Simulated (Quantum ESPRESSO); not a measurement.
# N (P4_2/mnm): Raman and infrared activity, part 2 of 2

Which lines does N (P4_2/mnm) show in Raman and infrared spectra?

Quantum ESPRESSO 8.0 development, patched; DFT LDA, scalar-relativistic, plane waves, PseudoDojo norm-conserving pseudopotentials.

So far. Step 2 (A probe with smearing): A gap of 6.7 eV opens on this mesh, so the crystal is taken as an insulator; the start stands at -2.1 GPa. Step 4 (Ground state): The cell stands at -0.0057 GPa, close enough for phonons. The relaxed cell has a = 3.707, c = 4.962 Å (conventional setting).

### 5. Linear response at Γ

At q = 0 one unit cell holds all displacements; symmetry groups them into irreducible representations that are solved one by one. The response to a field gives ε∞ and the Born charges, which polar modes need. Third-order response adds the Raman tensors.

The input, ph.in:

```
phonons
&inputph
   prefix = 'x'
   outdir = './tmp'
   fildyn = 'g.dyn'
   tr2_ph = 1.0d-18
   epsil = .true.
   lraman = .true.
   elop = .true.
/
0.000000000000 0.000000000000 0.000000000000
```

Launch:

```
> OMP_NUM_THREADS=1 mpirun -n 4 ph.x -nk 4 -in ph.in > ph.out
```

Output:

```text
[banners, grids, parts of the stress and lines that vanish by symmetry left out]
[banner, memory and clock lines left out]
Program PHONON v.8.0dev

[...]
(   1q-points):
[...]
Exchange-correlation= PW
                           (   1   4   0   0   0   0   0)
[...]
kinetic-energy cut-off    =      84.0000  Ry
     charge density cut-off    =     336.0000  Ry
     convergence threshold     =      1.0E-18
[...]
Exchange-correlation= PW
                           (   1   4   0   0   0   0   0)
[...]
q = (   0.0000000   0.0000000   0.0000000 )
     17 Sym.Ops. (with q -> -q+G )
     G cutoff =  417.7287  (  47871 G-vectors)     FFT grid: ( 48, 48, 60)
     number of k points=    45
[...]
Mode symmetry, D_4h(4/mmm) point group:
[...]
Dielectric constant
[...]
End of electric fields calculation
          Dielectric constant in cartesian axis
          (       1.933952467       0.000000000       0.000000000 )
          (       0.000000000       1.933952467       0.000000000 )
          (       0.000000000       0.000000000       1.724958889 )
          Effective charges (d Force / dE) in cartesian axis without acoustic sum rule applied (asr)
           atom    1  N     Mean Z*:        0.00000
      Ex  (        0.00000        0.00370        0.00000 )
      Ey  (        0.00370        0.00000        0.00000 )
      Ez  (       -0.00000       -0.00000       -0.00000 )
           atom    2  N     Mean Z*:        0.00000
      Ex  (        0.00000       -0.00370       -0.00000 )
      Ey  (       -0.00370        0.00000        0.00000 )
      Ez  (       -0.00000       -0.00000       -0.00000 )
           atom    3  N     Mean Z*:        0.00000
      Ex  (        0.00000        0.00370       -0.00000 )
      Ey  (        0.00370        0.00000        0.00000 )
      Ez  (        0.00000       -0.00000       -0.00000 )
           atom    4  N     Mean Z*:        0.00000
      Ex  (        0.00000       -0.00370        0.00000 )
      Ey  (       -0.00370        0.00000       -0.00000 )
      Ez  (        0.00000        0.00000       -0.00000 )
          Effective charges Sum: Mean:        0.00000
[...]
Effective charges (d Force / dE) in cartesian axis with asr applied:
           atom    1  N     Mean Z*:        0.00000
[...]
atom    2  N     Mean Z*:       -0.00000
[...]
atom    3  N     Mean Z*:        0.00000
[...]
atom    4  N     Mean Z*:        0.00000
[...]
Dielectric constant from finite-differences
          (       1.933947950       0.000000000       0.000000000 )
          (       0.000000000       1.933947950       0.000000000 )
          (       0.000000000       0.000000000       1.724967951 )
[...]
(       0.000000000       0.000000000       0.000000000 )
          (       0.000000000       0.000000000       0.000000000 )
          (       0.000000000      -0.000000000       0.000000000 )
          (       0.000000000       0.000000000       0.000000000 )
          (       0.000000000       0.000000000       0.000000000 )
          (       0.000000000       0.000000000       0.000000000 )
          (       0.000000000       0.000000000       0.000000000 )
          (       0.000000000       0.000000000       0.000000000 )
[...]
(      -0.126223371       0.382915884      -0.000000000 )
          (       0.000000000      -0.000000000       0.130698407 )
          (      -0.000000000       0.000000000      -0.058843796 )
          (       0.000000000      -0.000000000       0.058843796 )
          (      -0.058843796       0.058843796       0.000000000 )
[...]
Representation #   1 mode #   1
[...]
End of self-consistent calculation
     Convergence has been achieved
     Representation #   2 mode #   2
[...]
End of self-consistent calculation
     Convergence has been achieved
     Representation #   3 mode #   3
[...]
End of self-consistent calculation
     Convergence has been achieved
     Representation #   4 mode #   4
[...]
End of self-consistent calculation
     Convergence has been achieved
     Representation #   5 modes #   5   6
[...]
Convergence has been achieved
     Representation #   6 mode #   7
[...]
Convergence has been achieved
     Representation #   7 mode #   8
[...]
Convergence has been achieved
     Representation #   8 modes #   9  10
[...]
End of self-consistent calculation
     Convergence has been achieved
     Representation #   9 modes #  11  12
[...]
End of self-consistent calculation
     Convergence has been achieved
[...]
Dielectric constant in cartesian axis
          (       1.933952467       0.000000000       0.000000000 )
          (       0.000000000       1.933952467       0.000000000 )
          (       0.000000000       0.000000000       1.724958889 )
          Effective charges (d Force / dE) in cartesian axis without acoustic sum rule applied (asr)
           atom    1  N     Mean Z*:        0.00000
      Ex  (        0.00000        0.00370        0.00000 )
      Ey  (        0.00370        0.00000        0.00000 )
      Ez  (       -0.00000       -0.00000       -0.00000 )
           atom    2  N     Mean Z*:        0.00000
      Ex  (        0.00000       -0.00370       -0.00000 )
      Ey  (       -0.00370        0.00000        0.00000 )
      Ez  (       -0.00000       -0.00000       -0.00000 )
           atom    3  N     Mean Z*:        0.00000
      Ex  (        0.00000        0.00370       -0.00000 )
      Ey  (        0.00370        0.00000        0.00000 )
      Ez  (        0.00000       -0.00000       -0.00000 )
           atom    4  N     Mean Z*:        0.00000
      Ex  (        0.00000       -0.00370        0.00000 )
      Ey  (       -0.00370        0.00000       -0.00000 )
      Ez  (        0.00000        0.00000       -0.00000 )
          Effective charges Sum: Mean:        0.00000
[...]
Effective charges (d Force / dE) in cartesian axis with asr applied:
           atom    1  N     Mean Z*:        0.00000
[...]
atom    2  N     Mean Z*:       -0.00000
[...]
atom    3  N     Mean Z*:        0.00000
[...]
atom    4  N     Mean Z*:        0.00000
[...]
q = (    0.000000000   0.000000000   0.000000000 )
[...]
freq (    1) =       0.016684 [THz] =       0.556505 [cm-1]
     freq (    2) =       0.016684 [THz] =       0.556505 [cm-1]
     freq (    3) =       0.026128 [THz] =       0.871531 [cm-1]
     freq (    4) =       1.636333 [THz] =      54.582191 [cm-1]
     freq (    5) =       1.636333 [THz] =      54.582191 [cm-1]
     freq (    6) =       1.944906 [THz] =      64.875089 [cm-1]
     freq (    7) =       1.944906 [THz] =      64.875089 [cm-1]
     freq (    8) =       3.505611 [THz] =     116.934580 [cm-1]
     freq (    9) =       4.233358 [THz] =     141.209621 [cm-1]
     freq (   10) =       4.467563 [THz] =     149.021856 [cm-1]
     freq (   11) =      70.889162 [THz] =    2364.607921 [cm-1]
     freq (   12) =      70.968917 [THz] =    2367.268254 [cm-1]
[...]
Mode symmetry, D_4h(4/mmm) point group:
     freq (   1-   2) =          0.6  [cm-1]   --> E_u  X_5' M_5'  I
     freq (   3-   3) =          0.9  [cm-1]   --> A_2u X_4' M_4'  I
     freq (   4-   5) =         54.6  [cm-1]   --> E_g  X_5  M_5   R
     freq (   6-   7) =         64.9  [cm-1]   --> E_u  X_5' M_5'  I
     freq (   8-   8) =        116.9  [cm-1]   --> B_1u X_2' M_2'
     freq (   9-   9) =        141.2  [cm-1]   --> B_1g X_2  M_2   R
     freq (  10-  10) =        149.0  [cm-1]   --> A_2g X_4  M_4
     freq (  11-  11) =       2364.6  [cm-1]   --> A_1g X_1  M_1   R
     freq (  12-  12) =       2367.3  [cm-1]   --> B_2g X_3  M_3   R
```

Wall time 21 min (4 MPI ranks of Arm Neoverse V1, shared host).

Read from the output:

* miss of the charge sum rule: 0 e
* largest acoustic frequency at the zone centre before the sum rule: 0.87 cm⁻¹
* highest optical zone-centre mode (no LO-TO term): 2367 cm⁻¹
* lowest optical zone-centre mode: 54.58 cm⁻¹
* mean high-frequency dielectric constant: 1.864

Born charge (rows field, columns displacement), before the sum rule (e), principal values of the symmetric part by kind of site:

```csv
atom,atoms with these values,low,middle,high,mean
N1,4,-0.0037,0.0000,0.0037,0.0000
```

In full for N1:

```
0.0000 0.0037 0.0000
0.0037 0.0000 0.0000
0.0000 0.0000 0.0000
```

High-frequency dielectric tensor:

```
1.93 0.00 0.00
0.00 1.93 0.00
0.00 0.00 1.73
```

The acoustic modes at Γ come out as far as 0.9 cm⁻¹ from zero, where they should vanish, a small numerical error; the Born charges miss their sum rule by 0 e, which is good.

### 6. Modes with the sum rule

A rigid shift of the crystal must cost nothing, but grids and finite bases break this; the acoustic sum rule is imposed before the matrix is diagonalised again.

The input, dynmat.in:

```
&input
   fildyn = 'g.dyn'
   asr = 'crystal'
   fileig = 'dynmat.eig'
   lperm = .true.
/
```

Launch:

```
> dynmat.x -in dynmat.in > dynmat.out
```

Output:

```text
[banner, memory and clock lines left out]
Program DYNMAT v.8.0dev

     Reading Dynamical Matrix from file g.dyn
     ...Force constants read
     ...epsilon and Z* read
     ...Raman cross sections read
     Acoustic Sum Rule: || Z*(ASR) - Z*(orig)|| =    2.834152E-06
     Acoustic Sum Rule: ||dyn(ASR) - dyn(orig)||=    2.243992E-06
     A direction for q was not specified:TO-LO splitting will be absent

     Polarizability (A^3 units)
     multiply by 0.776340 for Clausius-Mossotti correction (not under assume_isolated = 'mt')
         5.068561    0.000000    0.000000
         0.000000    5.068561    0.000000
         0.000000    0.000000    3.934353

     IR activities are in (D/A)^2/amu units
     Raman activities are in A^4/amu units
     multiply Raman by 0.363251 for Clausius-Mossotti correction (not under assume_isolated = 'mt')

# mode   [cm-1]    [THz]      IR          Raman   depol.fact
    1     -0.00   -0.0000    0.0000         0.0000    0.7497
    2     -0.00   -0.0000    0.0000         0.0000    0.7498
    3      0.00    0.0000    0.0000         0.0000    0.7500
    4     54.58    1.6363    0.0000         2.1840    0.7500
    5     54.58    1.6363    0.0000         2.1840    0.7500
    6     64.88    1.9449    0.0001         0.0000    0.7500
    7     64.88    1.9449    0.0001         0.0000    0.7499
    8    116.93    3.5056    0.0000         0.0000    0.7494
    9    141.21    4.2334    0.0000        10.0484    0.7500
   10    149.02    4.4676    0.0000         0.0000    0.7500
   11   2364.61   70.8892    0.0000       166.0203    0.0297
   12   2367.27   70.9689    0.0000        20.0984    0.7500

Electronic dielectric permittivity tensor (relative, adimensional)
         1.933952    0.000000    0.000000
         0.000000    1.933952    0.000000
         0.000000    0.000000    1.724959

 ... with zone-center polar mode contributions
         1.934622    0.000000    0.000000
         0.000000    1.934622    0.000000
         0.000000    0.000000    1.724959

 )
[end of the log left out, with the tail of the file of modes that dynmat.x writes under the same name]
```

Wall time 0.47 s (1 thread).

Unit eigenvectors of the mass-weighted matrix after the sum rule; no LO-TO term. Modes at Γ:

```csv
mode,frequency (cm⁻¹)
1,0.0
2,0.0
3,0.0
4,54.6
5,54.6
6,64.9
7,64.9
8,116.9
9,141.2
10,149.0
11,2364.6
12,2367.3
```

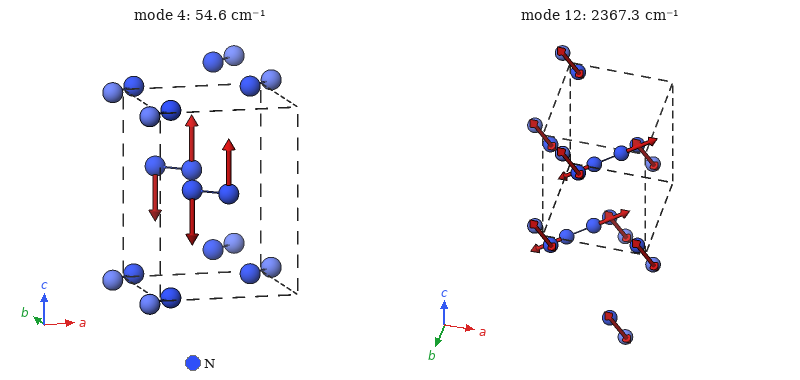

Displacement patterns of modes 4 and 12 at Γ; arrows are exaggerated. 1×2×1 cells are drawn. Some periodic images of atoms are drawn too.

Degenerate modes summed. Raman lines, with heights relative to the strongest:

```csv
position (cm⁻¹),lines merged,"Raman activity, relative"
55,2,2.6
65,2,0.0
117,1,0.0
141,1,6.1
149,1,0.0
2365,1,100
2367,1,12
```

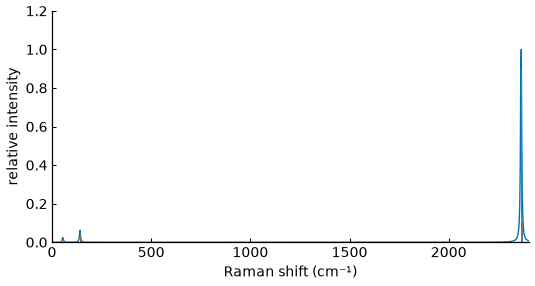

The Raman spectrum, broadened with Lorentzians of width 6 cm⁻¹; bars mark the lines.

The rule moves no optical mode by more than 0.1 cm⁻¹.

### 7. Sum rules set otherwise (asr no)

Without the rule the raw error of the acoustic modes shows.

The input, dynmat.in:

```
&input
   fildyn = 'g.dyn'
   asr = 'no'
   fileig = 'dynmat.eig'
   lperm = .true.
/
```

Launch:

```
> dynmat.x -in dynmat.in > dynmat.out
```

Output:

```text
[banner, memory and clock lines left out]
Program DYNMAT v.8.0dev

     Reading Dynamical Matrix from file g.dyn
     ...Force constants read
     ...epsilon and Z* read
     ...Raman cross sections read
     A direction for q was not specified:TO-LO splitting will be absent

     Polarizability (A^3 units)
     multiply by 0.776340 for Clausius-Mossotti correction (not under assume_isolated = 'mt')
         5.068561    0.000000    0.000000
         0.000000    5.068561    0.000000
         0.000000    0.000000    3.934353

     IR activities are in (D/A)^2/amu units
     Raman activities are in A^4/amu units
     multiply Raman by 0.363251 for Clausius-Mossotti correction (not under assume_isolated = 'mt')

# mode   [cm-1]    [THz]      IR          Raman   depol.fact
    1      0.56    0.0167    0.0000         0.0000    0.7499
    2      0.56    0.0167    0.0000         0.0000    0.7499
    3      0.87    0.0262    0.0000         0.0000    0.7500
    4     54.58    1.6363    0.0000         2.1840    0.7500
    5     54.58    1.6363    0.0000         2.1840    0.7500
    6     64.88    1.9449    0.0001         0.0000    0.7500
    7     64.88    1.9449    0.0001         0.0000    0.7500
    8    116.93    3.5056    0.0000         0.0000    0.7500
    9    141.21    4.2334    0.0000        10.0484    0.7500
   10    149.02    4.4676    0.0000         0.0000    0.7500
   11   2364.61   70.8892    0.0000       166.0203    0.0297
   12   2367.27   70.9689    0.0000        20.0984    0.7500

Electronic dielectric permittivity tensor (relative, adimensional)
         1.933952    0.000000    0.000000
         0.000000    1.933952    0.000000
         0.000000    0.000000    1.724959

 ... with zone-center polar mode contributions
         1.934622    0.000000   -0.000000
         0.000000    1.934622   -0.000000
        -0.000000   -0.000000    1.724959

[end of the log left out, with the tail of the file of modes that dynmat.x writes under the same name]
```

Elapsed: 0.46 s, on 1 thread.

Zone-centre frequencies as printed; negative means imaginary. Modes:

```csv
mode,frequency (cm⁻¹)
1,0.56
2,0.56
3,0.87
4,54.58
5,54.58
6,64.88
7,64.88
8,116.9
9,141.2
10,149
11,2365
12,2367
```

Against the first rule no mode moves by more than 0.9 cm⁻¹.

### 8. Sum rules set otherwise: a sum rule for molecules or wires on a crystal

This rule also removes rotations, which suits molecules and not a crystal; it is tried to see the harm.

The input, dynmat.in:

```
&input
   fildyn = 'g.dyn'
   asr = 'zero-dim'
   fileig = 'dynmat.eig'
   lperm = .true.
/
```

Launch:

```
> dynmat.x -in dynmat.in > dynmat.out
```

Output:

```text
[banner, memory and clock lines left out]
Program DYNMAT v.8.0dev

     Reading Dynamical Matrix from file g.dyn
     ...Force constants read
     ...epsilon and Z* read
     ...Raman cross sections read
     Warning: this looks like a crystal, not a molecule in a box: use asr = 'crystal'
     Acoustic Sum Rule: || Z*(ASR) - Z*(orig)|| =    7.911949E-03
     Acoustic Sum Rule: ||dyn(ASR) - dyn(orig)||=    2.255654E-02
     Message from routine dynmat:
     WARNING: the charges keep any dipole. Ignore the strengths of the modes set to zero; with q typed a rigid rotation may get a frequency
     A direction for q was not specified:TO-LO splitting will be absent

     Polarizability (A^3 units)
     multiply by 0.776340 for Clausius-Mossotti correction (not under assume_isolated = 'mt')
         5.068561    0.000000    0.000000
         0.000000    5.068561    0.000000
         0.000000    0.000000    3.934353

     IR activities are in (D/A)^2/amu units
     Raman activities are in A^4/amu units
     multiply Raman by 0.363251 for Clausius-Mossotti correction (not under assume_isolated = 'mt')

# mode   [cm-1]    [THz]      IR          Raman   depol.fact
    1     -0.00   -0.0000    0.0000         0.1184    0.7500
    2     -0.00   -0.0000    0.0000         4.4274    0.7500
    3     -0.00   -0.0000    0.0000         2.3739    0.7500
    4      0.00    0.0000    0.0000         0.3178    0.7500
    5      0.00    0.0000    0.0000         0.9506    0.7500
    6      0.00    0.0000    0.0000         0.7892    0.7500
    7     55.58    1.6662    0.0000         1.9894    0.7500
    8     60.79    1.8225    0.0001         0.9115    0.7500
    9    116.93    3.5056    0.0000         0.0000    0.7500
   10    147.09    4.4096    0.0000         2.5382    0.7500
   11   2364.61   70.8892    0.0000       166.0203    0.0297
   12   2367.27   70.9689    0.0000        20.0984    0.7500

Electronic dielectric permittivity tensor (relative, adimensional)
         1.933952    0.000000    0.000000
         0.000000    1.933952    0.000000
         0.000000    0.000000    1.724959

 ... with zone-center polar mode contributions
         1.934215    0.000181    0.000000
         0.000181    1.934215    0.000000
         0.000000    0.000000    1.724959

[end of the log left out, with the tail of the file of modes that dynmat.x writes under the same name]
```

The job ended after 0.48 s (1 thread).

The program raised no error, yet the settings are not those of a careful run.

The fault: a sum rule for molecules or wires on a crystal; 3 optical modes are projected out to zero frequency, as if they were rotations.

For a crystal the rule has to be 'simple' or 'crystal'.

Zone-centre frequencies as printed; negative means imaginary. Modes:

```csv
mode,frequency (cm⁻¹)
1,0
2,0
3,0
4,0
5,0
6,0
7,55.58
8,60.79
9,116.9
10,147.1
11,2365
12,2367
```

### 9. What came out

```json
{
  "space group after relaxation": "P4_2/mnm",
  "volume per atom": "17.0 Å³",
  "gap on the k-mesh": "6.09 eV",
  "highest optical zone-centre mode (no LO-TO term)": "2367 cm⁻¹",
  "lowest optical zone-centre mode": "54.6 cm⁻¹",
  "mean high-frequency dielectric constant": "1.86",
  "imaginary optical modes at the zone centre (no q mesh in this session)": "none"
}
```

What this shows: The largest Raman activity of N (P4_2/mnm) lies at 2365 cm⁻¹. At the LDA level the optical modes of N (P4_2/mnm) at the zone centre run from 55 to 2367 cm⁻¹. Of the 9 optical modes, 5 are Raman active alone, 2 are infrared active alone and 2 are silent; inversion symmetry keeps the two sets apart. These are harmonic frequencies at zero temperature: anharmonic shifts and linewidths and thermal expansion are left out. The build is a development version in which the Raman tensors of release 7.5 are mended; dynmat.x leaves out the electro-optic term of LO lines. The structure comes from a database and need not be the phase that is stable at ambient conditions.

[Host names and launcher messages were left out of these logs when they were recorded.]

[Logs are printed without paths, hosts, clocks, repeated set-up lines and the standing remarks that a program may print on its own settings, such as how far it seeks lower states.]

[Hosts, paths, dates, database ids (printed as entryN), source tags and the programs' standing remarks are cut or masked in the printed files.]
